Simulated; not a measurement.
# Al₂O (triplet): PBE, BLYP, r2SCAN, B97M-V, PBE0, B3LYP over vertical spin and charge gaps, def2-QZVPP

How well do these functionals follow the top wave-function level for Al₂O (triplet) over vertical spin and charge gaps?

The runs use an electronic-structure code, Gaussian basis; def2-QZVPP, all electrons in the functionals.

The runs, in order: PBE, BLYP, r2SCAN, B97M-V, PBE0, B3LYP, at charge 0, triplet; charge 0, singlet; charge 0, quintet; charge 1, doublet; charge 1, quartet.

2 further runs of the same task are left out: 2 set aside as unsound or not needed.

**1. What is computed**

The geometry is a PBE0/def2-TZVP stationary point (not a proven minimum).

3 atoms, charge 0, spin multiplicity 3.

Atoms are counted from 1 here; the program's logs count them from 0.

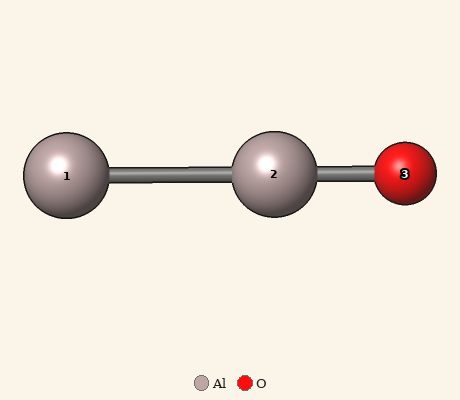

The geometry (aluminium light grey, oxygen red); atoms are numbered from 1 in the order of the file.

No dispersion term is added; B97M-V holds VV10 nonlocal correlation. B3LYP takes the VWN-RPA correlation.

The geometry shown and the zero of energy belong to the point charge 0, triplet. The yardstick, UCCSD(T), and other wave-function levels (R restricted, U unrestricted, valence and pair active spaces) come from earlier runs.

**2. PBE, charge 0, triplet**

The input, in.yaml:

```yaml
crystal:
  periodic: [false, false, false]
  atoms:
    - {symbol: Al, position_ang: [0.000000, 0.000000, 2.238600]}
    - {symbol: Al, position_ang: [0.000000, 0.000000, -0.316100]}
    - {symbol: O, position_ang: [0.000000, 0.000000, -1.922500]}
basis:
  gaussian: {orbitals: "def2-QZVPP.json"}
magnetization: {spin_polarized: true, initial_magnetization: 2}
hamiltonian: {xc: {name: PBE}}
output: {orbitals: {seedname: orbitals}}
```

On the command line:

```
> dft run in.yaml --threads 1 --pin off --events-out ev --progress --plain --max-ram 2393MiB
```

Output:

```text
Functional definition: PBE
  name "PBE"
  cite "Perdew, Burke & Ernzerhof, Phys. Rev. Lett. 77, 3865 (1996) doi:10.1103/PhysRevLett.77.3865"
  parent pbe
  parameter kappa = 0.804
  parameter beta = 0.06672455060314922
  exchange = pbe_x(kappa = kappa, mu = beta*pi^2/3)
  correlation = pbe_c(beta = beta)
870 factors; their error is unknown
mean field evaluation 1: about -15215.2302 eV, gradient 6.2e1 eV
mean field evaluation 2: about -14903.1593 eV, gradient 1.5e2 eV
mean field evaluation 4: about -15082.0471 eV, gradient 1.1e2 eV
mean field evaluation 8: about -15231.0823 eV, gradient 1.5e0 eV
mean field evaluation 16: about -15231.0977 eV, gradient 1.2e-3 eV
mean field evaluation 32: about -15226.0514 eV, gradient 2.3e1 eV
mean field evaluation 64: about -15226.0514 eV, gradient 2.3e1 eV
mean field -15231.09769049 eV, -559.7325161168 hartree, gradient 5.4e-5 eV, S^2 2.006339; 8 other end points of the search recorded, 0 dependent functions left out
reference -15231.09773933 eV, -559.7325179116 hartree; 18, 16 occupied and 179, 181 virtual orbitals, 870 factors
Total energy: -15231.09773933 eV, -559.7325179116 hartree
```

Run time: 35 s. Hardware: 1 thread of Arm Neoverse V2, shared host; peak memory 0.5 GiB.

From the report: ⟨S²⟩ of the determinant 2.006 (pure triplet: 2.00).

**3. PBE, charge 0, singlet**

in.yaml, as its differences from that of step 2:

```diff
@@ -8,3 +8,3 @@
   gaussian: {orbitals: "def2-QZVPP.json"}
-magnetization: {spin_polarized: true, initial_magnetization: 2}
+magnetization: {spin_polarized: true, initial_magnetization: 0}
 hamiltonian: {xc: {name: PBE}}
```

Launched as before.

Output, cut to the lines that bear on the results:

```text
Functional definition: PBE
  name "PBE"
  cite "Perdew, Burke & Ernzerhof, Phys. Rev. Lett. 77, 3865 (1996) doi:10.1103/PhysRevLett.77.3865"
  parent pbe
[...]
870 factors; their error is unknown
[...]
mean field -15232.01051364 eV, -559.7660617488 hartree, gradient 7.3e-6 eV, S^2 0.000000; 10 other end points of the search recorded, 0 dependent functions left out
reference -15232.01055887 eV, -559.7660634110 hartree; 17, 17 occupied and 180, 180 virtual orbitals, 870 factors
Total energy: -15232.01055887 eV, -559.7660634110 hartree
```

Run time: 34 s. Hardware: 1 thread of Arm Neoverse V2, shared host; peak memory 0.47 GiB.

From the report: ⟨S²⟩ of the determinant 0.000 (pure singlet: 0.00).

From charge 0, triplet: -21.1 kcal/mol.

**4. PBE, charge 0, quintet**

in.yaml, as its differences from that of step 3:

```diff
@@ -8,3 +8,3 @@
   gaussian: {orbitals: "def2-QZVPP.json"}
-magnetization: {spin_polarized: true, initial_magnetization: 0}
+magnetization: {spin_polarized: true, initial_magnetization: 4}
 hamiltonian: {xc: {name: PBE}}
```

Launched as before.

Output, cut to the lines that bear on the results:

```text
Functional definition: PBE
  name "PBE"
  cite "Perdew, Burke & Ernzerhof, Phys. Rev. Lett. 77, 3865 (1996) doi:10.1103/PhysRevLett.77.3865"
  parent pbe
[...]
870 factors; their error is unknown
[...]
mean field -15228.44823875 eV, -559.6351505611 hartree, gradient 7.4e-6 eV, S^2 6.005912; 8 other end points of the search recorded, 0 dependent functions left out
reference -15228.44828937 eV, -559.6351524214 hartree; 19, 15 occupied and 178, 182 virtual orbitals, 870 factors
Total energy: -15228.44828937 eV, -559.6351524214 hartree
```

It took 44 s on 1 thread of Arm Neoverse V2, shared host; peak memory 0.51 GiB.

From the report: ⟨S²⟩ of the determinant 6.006 (pure quintet: 6.00).

From charge 0, triplet: +61.1 kcal/mol.

**5. PBE, charge 1, doublet**

in.yaml, as its differences from that of step 4:

```diff
@@ -8,3 +8,4 @@
   gaussian: {orbitals: "def2-QZVPP.json"}
-magnetization: {spin_polarized: true, initial_magnetization: 4}
+total_charge: 1
+magnetization: {spin_polarized: true, initial_magnetization: 1}
 hamiltonian: {xc: {name: PBE}}
```

The command is unchanged.

Output, cut to the lines that bear on the results:

```text
Functional definition: PBE
  name "PBE"
  cite "Perdew, Burke & Ernzerhof, Phys. Rev. Lett. 77, 3865 (1996) doi:10.1103/PhysRevLett.77.3865"
  parent pbe
[...]
870 factors; their error is unknown
[...]
mean field -15223.89076697 eV, -559.4676665623 hartree, gradient 6.8e-6 eV, S^2 0.759328; 11 other end points of the search recorded, 0 dependent functions left out
reference -15223.89081271 eV, -559.4676682433 hartree; 17, 16 occupied and 180, 181 virtual orbitals, 870 factors
Total energy: -15223.89081271 eV, -559.4676682433 hartree
```

Wall time 45 s (1 thread of Arm Neoverse V2, shared host); peak memory 0.5 GiB.

From the report: ⟨S²⟩ of the determinant 0.759 (pure doublet: 0.75).

From charge 0, triplet: +166.2 kcal/mol.

**6. PBE, charge 1, quartet**

in.yaml, as its differences from that of step 5:

```diff
@@ -9,3 +9,3 @@
 total_charge: 1
-magnetization: {spin_polarized: true, initial_magnetization: 1}
+magnetization: {spin_polarized: true, initial_magnetization: 3}
 hamiltonian: {xc: {name: PBE}}
```

The command is unchanged.

Output, cut to the lines that bear on the results:

```text
Functional definition: PBE
  name "PBE"
  cite "Perdew, Burke & Ernzerhof, Phys. Rev. Lett. 77, 3865 (1996) doi:10.1103/PhysRevLett.77.3865"
  parent pbe
[...]
870 factors; their error is unknown
[...]
mean field -15221.76844204 eV, -559.3896725599 hartree, gradient 7.4e-7 eV, S^2 3.757273; 12 other end points of the search recorded, 0 dependent functions left out
reference -15221.76849445 eV, -559.3896744859 hartree; 18, 15 occupied and 179, 182 virtual orbitals, 870 factors
Total energy: -15221.76849445 eV, -559.3896744859 hartree
```

Run time: 53 s. Hardware: 1 thread of Arm Neoverse V2, shared host; peak memory 0.51 GiB.

From the report: ⟨S²⟩ of the determinant 3.757 (pure quartet: 3.75).

From charge 0, triplet: +215.1 kcal/mol.

**7. BLYP, charge 0, triplet**

in.yaml, as its differences from that of step 6:

```diff
@@ -8,5 +8,3 @@
   gaussian: {orbitals: "def2-QZVPP.json"}
-total_charge: 1
-magnetization: {spin_polarized: true, initial_magnetization: 3}
-hamiltonian: {xc: {name: PBE}}
-output: {orbitals: {seedname: orbitals}}
+magnetization: {spin_polarized: true, initial_magnetization: 2}
+hamiltonian: {xc: {name: BLYP}}
```

Same command.

Output, cut to the lines that bear on the results:

```text
Functional definition: BLYP
  name "BLYP"
  cite "Becke, Phys. Rev. A 38, 3098 (1988) doi:10.1103/PhysRevA.38.3098"
  cite "Lee, Yang & Parr, Phys. Rev. B 37, 785 (1988) doi:10.1103/PhysRevB.37.785"
[...]
870 factors; their error is unknown
[...]
mean field -15240.76621722 eV, -560.0878279204 hartree, gradient 4.4e-5 eV, S^2 2.004910; 8 other end points of the search recorded, 0 dependent functions left out
reference -15240.76651112 eV, -560.0878387212 hartree; 18, 16 occupied and 179, 181 virtual orbitals, 870 factors
Total energy: -15240.76651112 eV, -560.0878387212 hartree
```

Run time: 37 s. Hardware: 1 thread of Arm Neoverse V2, shared host; peak memory 0.5 GiB.

From the report: ⟨S²⟩ of the determinant 2.005 (pure triplet: 2.00).

**8. BLYP, charge 0, singlet**

in.yaml, as its differences from that of step 7:

```diff
@@ -8,3 +8,3 @@
   gaussian: {orbitals: "def2-QZVPP.json"}
-magnetization: {spin_polarized: true, initial_magnetization: 2}
+magnetization: {spin_polarized: true, initial_magnetization: 0}
 hamiltonian: {xc: {name: BLYP}}
```

Same command.

Output, cut to the lines that bear on the results:

```text
Functional definition: BLYP
  name "BLYP"
  cite "Becke, Phys. Rev. A 38, 3098 (1988) doi:10.1103/PhysRevA.38.3098"
  cite "Lee, Yang & Parr, Phys. Rev. B 37, 785 (1988) doi:10.1103/PhysRevB.37.785"
[...]
870 factors; their error is unknown
[...]
mean field -15241.85392937 eV, -560.1278006045 hartree, gradient 2.9e-5 eV, S^2 0.000000; 10 other end points of the search recorded, 0 dependent functions left out
reference -15241.85422367 eV, -560.1278114201 hartree; 17, 17 occupied and 180, 180 virtual orbitals, 870 factors
Total energy: -15241.85422367 eV, -560.1278114201 hartree
```

Run time: 34 s. Hardware: 1 thread of Arm Neoverse V2, shared host; peak memory 0.46 GiB.

From the report: ⟨S²⟩ of the determinant 0.000 (pure singlet: 0.00).

From charge 0, triplet: -25.1 kcal/mol.

**9. BLYP, charge 0, quintet**

in.yaml, as its differences from that of step 8:

```diff
@@ -8,3 +8,3 @@
   gaussian: {orbitals: "def2-QZVPP.json"}
-magnetization: {spin_polarized: true, initial_magnetization: 0}
+magnetization: {spin_polarized: true, initial_magnetization: 4}
 hamiltonian: {xc: {name: BLYP}}
```

Launched as before.

Output, cut to the lines that bear on the results:

```text
Functional definition: BLYP
  name "BLYP"
  cite "Becke, Phys. Rev. A 38, 3098 (1988) doi:10.1103/PhysRevA.38.3098"
  cite "Lee, Yang & Parr, Phys. Rev. B 37, 785 (1988) doi:10.1103/PhysRevB.37.785"
[...]
870 factors; their error is unknown
[...]
mean field -15237.88582144 eV, -559.9819753280 hartree, gradient 8.3e-6 eV, S^2 6.004399; 14 other end points of the search recorded, 0 dependent functions left out
reference -15237.88610873 eV, -559.9819858856 hartree; 19, 15 occupied and 178, 182 virtual orbitals, 870 factors
Total energy: -15237.88610873 eV, -559.9819858856 hartree
```

It took 56 s on 1 thread of Arm Neoverse V2, shared host; peak memory 0.51 GiB.

From the report: ⟨S²⟩ of the determinant 6.004 (pure quintet: 6.00).

From charge 0, triplet: +66.4 kcal/mol.

**10. BLYP, charge 1, doublet**

in.yaml, as its differences from that of step 9:

```diff
@@ -8,3 +8,4 @@
   gaussian: {orbitals: "def2-QZVPP.json"}
-magnetization: {spin_polarized: true, initial_magnetization: 4}
+total_charge: 1
+magnetization: {spin_polarized: true, initial_magnetization: 1}
 hamiltonian: {xc: {name: BLYP}}
```

Launched as before.

Output, cut to the lines that bear on the results:

```text
Functional definition: BLYP
  name "BLYP"
  cite "Becke, Phys. Rev. A 38, 3098 (1988) doi:10.1103/PhysRevA.38.3098"
  cite "Lee, Yang & Parr, Phys. Rev. B 37, 785 (1988) doi:10.1103/PhysRevB.37.785"
[...]
870 factors; their error is unknown
[...]
mean field -15233.85591790 eV, -559.8338791044 hartree, gradient 4.2e-6 eV, S^2 0.758439; 9 other end points of the search recorded, 0 dependent functions left out
reference -15233.85622623 eV, -559.8338904354 hartree; 17, 16 occupied and 180, 181 virtual orbitals, 870 factors
Total energy: -15233.85622623 eV, -559.8338904354 hartree
```

It took 44 s on 1 thread of Arm Neoverse V2, shared host; peak memory 0.51 GiB.

From the report: ⟨S²⟩ of the determinant 0.758 (pure doublet: 0.75).

From charge 0, triplet: +159.4 kcal/mol.

**11. BLYP, charge 1, quartet**

in.yaml, as its differences from that of step 10:

```diff
@@ -9,3 +9,3 @@
 total_charge: 1
-magnetization: {spin_polarized: true, initial_magnetization: 1}
+magnetization: {spin_polarized: true, initial_magnetization: 3}
 hamiltonian: {xc: {name: BLYP}}
```

The command is unchanged.

Output, cut to the lines that bear on the results:

```text
Functional definition: BLYP
  name "BLYP"
  cite "Becke, Phys. Rev. A 38, 3098 (1988) doi:10.1103/PhysRevA.38.3098"
  cite "Lee, Yang & Parr, Phys. Rev. B 37, 785 (1988) doi:10.1103/PhysRevB.37.785"
[...]
870 factors; their error is unknown
[...]
mean field -15231.53723793 eV, -559.7486691870 hartree, gradient 8.7e-6 eV, S^2 3.755987; 12 other end points of the search recorded, 0 dependent functions left out
reference -15231.53754943 eV, -559.7486806346 hartree; 18, 15 occupied and 179, 182 virtual orbitals, 870 factors
Total energy: -15231.53754943 eV, -559.7486806346 hartree
```

It took 65 s on 1 thread of Arm Neoverse V2, shared host; peak memory 0.5 GiB.

From the report: ⟨S²⟩ of the determinant 3.756 (pure quartet: 3.75).

From charge 0, triplet: +212.8 kcal/mol.

**12. r2SCAN, charge 0, triplet**

in.yaml, as its differences from that of step 11:

```diff
@@ -8,4 +8,3 @@
   gaussian: {orbitals: "def2-QZVPP.json"}
-total_charge: 1
-magnetization: {spin_polarized: true, initial_magnetization: 3}
-hamiltonian: {xc: {name: BLYP}}
+magnetization: {spin_polarized: true, initial_magnetization: 2}
+hamiltonian: {xc: {name: r2SCAN}}
```

The command is unchanged.

Output, cut to the lines that bear on the results:

```text
Functional definition: r2SCAN
  name "r2SCAN"
  cite "Furness, Kaplan, Ning, Perdew & Sun, J. Phys. Chem. Lett. 11, 8208 (2020) doi:10.1021/acs.jpclett.0c02405"
  cite "Furness, Kaplan, Ning, Perdew & Sun, J. Phys. Chem. Lett. 11, 9248 (2020) doi:10.1021/acs.jpclett.0c03077"
  parent r2scan
[...]
870 factors; their error is unknown
[...]
mean field -15237.83794755 eV, -559.9802159951 hartree, gradient 9.2e-6 eV, S^2 2.014640; 9 other end points of the search recorded, 0 dependent functions left out
reference -15237.83797312 eV, -559.9802169347 hartree; 18, 16 occupied and 179, 181 virtual orbitals, 870 factors
Total energy: -15237.83797312 eV, -559.9802169347 hartree
```

It took 1.7 min on 1 thread of Arm Neoverse V2, shared host; peak memory 0.55 GiB.

From the report: ⟨S²⟩ of the determinant 2.015 (pure triplet: 2.00).

**13. r2SCAN, charge 0, singlet**

in.yaml, as its differences from that of step 12:

```diff
@@ -8,3 +8,3 @@
   gaussian: {orbitals: "def2-QZVPP.json"}
-magnetization: {spin_polarized: true, initial_magnetization: 2}
+magnetization: {spin_polarized: true, initial_magnetization: 0}
 hamiltonian: {xc: {name: r2SCAN}}
```

Same command.

Output, cut to the lines that bear on the results:

```text
Functional definition: r2SCAN
  name "r2SCAN"
  cite "Furness, Kaplan, Ning, Perdew & Sun, J. Phys. Chem. Lett. 11, 8208 (2020) doi:10.1021/acs.jpclett.0c02405"
  cite "Furness, Kaplan, Ning, Perdew & Sun, J. Phys. Chem. Lett. 11, 9248 (2020) doi:10.1021/acs.jpclett.0c03077"
  parent r2scan
[...]
870 factors; their error is unknown
[...]
mean field -15238.54481956 eV, -560.0061930622 hartree, gradient 2.1e-5 eV, S^2 0.191830; 11 other end points of the search recorded, 0 dependent functions left out
reference -15238.54484474 eV, -560.0061939876 hartree; 17, 17 occupied and 180, 180 virtual orbitals, 870 factors
Total energy: -15238.54484474 eV, -560.0061939876 hartree
```

Wall time 96 s (1 thread of Arm Neoverse V2, shared host); peak memory 0.49 GiB.

From the report: ⟨S²⟩ of the determinant 0.192 (pure singlet: 0.00).

From charge 0, triplet: -16.3 kcal/mol.

**14. r2SCAN, charge 0, quintet**

in.yaml, as its differences from that of step 13:

```diff
@@ -8,3 +8,3 @@
   gaussian: {orbitals: "def2-QZVPP.json"}
-magnetization: {spin_polarized: true, initial_magnetization: 0}
+magnetization: {spin_polarized: true, initial_magnetization: 4}
 hamiltonian: {xc: {name: r2SCAN}}
```

Launched as before.

Output, cut to the lines that bear on the results:

```text
Functional definition: r2SCAN
  name "r2SCAN"
  cite "Furness, Kaplan, Ning, Perdew & Sun, J. Phys. Chem. Lett. 11, 8208 (2020) doi:10.1021/acs.jpclett.0c02405"
  cite "Furness, Kaplan, Ning, Perdew & Sun, J. Phys. Chem. Lett. 11, 9248 (2020) doi:10.1021/acs.jpclett.0c03077"
  parent r2scan
[...]
870 factors; their error is unknown
[...]
mean field -15235.60661660 eV, -559.8982160948 hartree, gradient 3.5e-5 eV, S^2 6.016129; 5 other end points of the search recorded, 0 dependent functions left out
reference -15235.60664371 eV, -559.8982170914 hartree; 19, 15 occupied and 178, 182 virtual orbitals, 870 factors
Total energy: -15235.60664371 eV, -559.8982170914 hartree
```

Wall time 50 s (1 thread of Arm Neoverse V2, shared host); peak memory 0.44 GiB.

From the report: ⟨S²⟩ of the determinant 6.016 (pure quintet: 6.00).

From charge 0, triplet: +51.5 kcal/mol.

**15. r2SCAN, charge 1, doublet**

in.yaml, as its differences from that of step 14:

```diff
@@ -8,3 +8,4 @@
   gaussian: {orbitals: "def2-QZVPP.json"}
-magnetization: {spin_polarized: true, initial_magnetization: 4}
+total_charge: 1
+magnetization: {spin_polarized: true, initial_magnetization: 1}
 hamiltonian: {xc: {name: r2SCAN}}
```

The command is unchanged.

Output, cut to the lines that bear on the results:

```text
Functional definition: r2SCAN
  name "r2SCAN"
  cite "Furness, Kaplan, Ning, Perdew & Sun, J. Phys. Chem. Lett. 11, 8208 (2020) doi:10.1021/acs.jpclett.0c02405"
  cite "Furness, Kaplan, Ning, Perdew & Sun, J. Phys. Chem. Lett. 11, 9248 (2020) doi:10.1021/acs.jpclett.0c03077"
  parent r2scan
[...]
870 factors; their error is unknown
[...]
mean field -15230.44434897 eV, -559.7085062587 hartree, gradient 7.5e-6 eV, S^2 0.778562; 7 other end points of the search recorded, 0 dependent functions left out
reference -15230.44436589 eV, -559.7085068806 hartree; 17, 16 occupied and 180, 181 virtual orbitals, 870 factors
Total energy: -15230.44436589 eV, -559.7085068806 hartree
```

It took 64 s on 1 thread of Arm Neoverse V2, shared host; peak memory 0.49 GiB.

From the report: ⟨S²⟩ of the determinant 0.779 (pure doublet: 0.75).

From charge 0, triplet: +170.5 kcal/mol.

**16. r2SCAN, charge 1, quartet**

in.yaml, as its differences from that of step 15:

```diff
@@ -9,3 +9,3 @@
 total_charge: 1
-magnetization: {spin_polarized: true, initial_magnetization: 1}
+magnetization: {spin_polarized: true, initial_magnetization: 3}
 hamiltonian: {xc: {name: r2SCAN}}
```

The command is unchanged.

Output, cut to the lines that bear on the results:

```text
Functional definition: r2SCAN
  name "r2SCAN"
  cite "Furness, Kaplan, Ning, Perdew & Sun, J. Phys. Chem. Lett. 11, 8208 (2020) doi:10.1021/acs.jpclett.0c02405"
  cite "Furness, Kaplan, Ning, Perdew & Sun, J. Phys. Chem. Lett. 11, 9248 (2020) doi:10.1021/acs.jpclett.0c03077"
  parent r2scan
[...]
870 factors; their error is unknown
[...]
mean field -15228.84109704 eV, -559.6495878369 hartree, gradient 8.3e-6 eV, S^2 3.768152; 10 other end points of the search recorded, 0 dependent functions left out
reference -15228.84111749 eV, -559.6495885886 hartree; 18, 15 occupied and 179, 182 virtual orbitals, 870 factors
Total energy: -15228.84111749 eV, -559.6495885886 hartree
```

Wall time 88 s (1 thread of Arm Neoverse V2, shared host); peak memory 0.49 GiB.

From the report: ⟨S²⟩ of the determinant 3.768 (pure quartet: 3.75).

From charge 0, triplet: +207.5 kcal/mol.

**17. B97M-V, charge 0, triplet**

in.yaml, as its differences from that of step 16:

```diff
@@ -8,4 +8,3 @@
   gaussian: {orbitals: "def2-QZVPP.json"}
-total_charge: 1
-magnetization: {spin_polarized: true, initial_magnetization: 3}
-hamiltonian: {xc: {name: r2SCAN}}
+magnetization: {spin_polarized: true, initial_magnetization: 2}
+hamiltonian: {xc: {name: B97M-V}}
```

Launched as before.

Output, cut to the lines that bear on the results:

```text
Functional definition: B97M-V
  name "B97M-V"
  cite "Mardirossian & Head-Gordon, J. Chem. Phys. 142, 074111 (2015) doi:10.1063/1.4907719"
  cite "Becke, J. Chem. Phys. 107, 8554 (1997) doi:10.1063/1.475007"
  cite "Vydrov & Van Voorhis, J. Chem. Phys. 133, 244103 (2010) doi:10.1063/1.3521275"
  # Of w^i u^j: cxij and so on, Table III.
[...]
  gx(w, u) = cx00 + cx01*u + cx02*u^2 + (cx10 + cx11*u)*w
  gss(w, u) = css00 + css02*u^2 + css10*w + (css32*w^3 + css42*w^4)*u^2
  gos(w, u) = cos00 + cos01*u + cos03*u^3 + cos10*w + cos32*w^3*u^2
[...]
      + integral(e_c_pw_mod_opposite_spin*gos(b97_w_opposite, b97_u_opposite)) + vv10(b, c)
870 factors; their error is unknown
[...]
mean field -15236.25209295 eV, -559.9219369133 hartree, gradient 3.1e-5 eV, S^2 2.006544; 10 other end points of the search recorded, 0 dependent functions left out
reference -15236.25216254 eV, -559.9219394706 hartree; 18, 16 occupied and 179, 181 virtual orbitals, 870 factors
Total energy: -15236.25216254 eV, -559.9219394706 hartree
```

It took 2.4 min on 1 thread of Arm Neoverse V2, shared host; peak memory 0.63 GiB.

From the report: ⟨S²⟩ of the determinant 2.007 (pure triplet: 2.00).

**18. B97M-V, charge 0, singlet**

in.yaml, as its differences from that of step 17:

```diff
@@ -8,3 +8,3 @@
   gaussian: {orbitals: "def2-QZVPP.json"}
-magnetization: {spin_polarized: true, initial_magnetization: 2}
+magnetization: {spin_polarized: true, initial_magnetization: 0}
 hamiltonian: {xc: {name: B97M-V}}
```

The command is unchanged.

Output, cut to the lines that bear on the results:

```text
Functional definition: B97M-V
  name "B97M-V"
  cite "Mardirossian & Head-Gordon, J. Chem. Phys. 142, 074111 (2015) doi:10.1063/1.4907719"
  cite "Becke, J. Chem. Phys. 107, 8554 (1997) doi:10.1063/1.475007"
  cite "Vydrov & Van Voorhis, J. Chem. Phys. 133, 244103 (2010) doi:10.1063/1.3521275"
  # Of w^i u^j: cxij and so on, Table III.
[...]
  gx(w, u) = cx00 + cx01*u + cx02*u^2 + (cx10 + cx11*u)*w
  gss(w, u) = css00 + css02*u^2 + css10*w + (css32*w^3 + css42*w^4)*u^2
  gos(w, u) = cos00 + cos01*u + cos03*u^3 + cos10*w + cos32*w^3*u^2
[...]
      + integral(e_c_pw_mod_opposite_spin*gos(b97_w_opposite, b97_u_opposite)) + vv10(b, c)
870 factors; their error is unknown
[...]
mean field -15237.23136145 eV, -559.9579243668 hartree, gradient 2.6e-5 eV, S^2 0.000000; 9 other end points of the search recorded, 0 dependent functions left out
reference -15237.23142824 eV, -559.9579268215 hartree; 17, 17 occupied and 180, 180 virtual orbitals, 870 factors
Total energy: -15237.23142824 eV, -559.9579268215 hartree
```

It took 82 s on 1 thread of Arm Neoverse V2, shared host; peak memory 0.55 GiB.

From the report: ⟨S²⟩ of the determinant 0.000 (pure singlet: 0.00).

From charge 0, triplet: -22.6 kcal/mol.

(Part 1 of 2 ends here.)
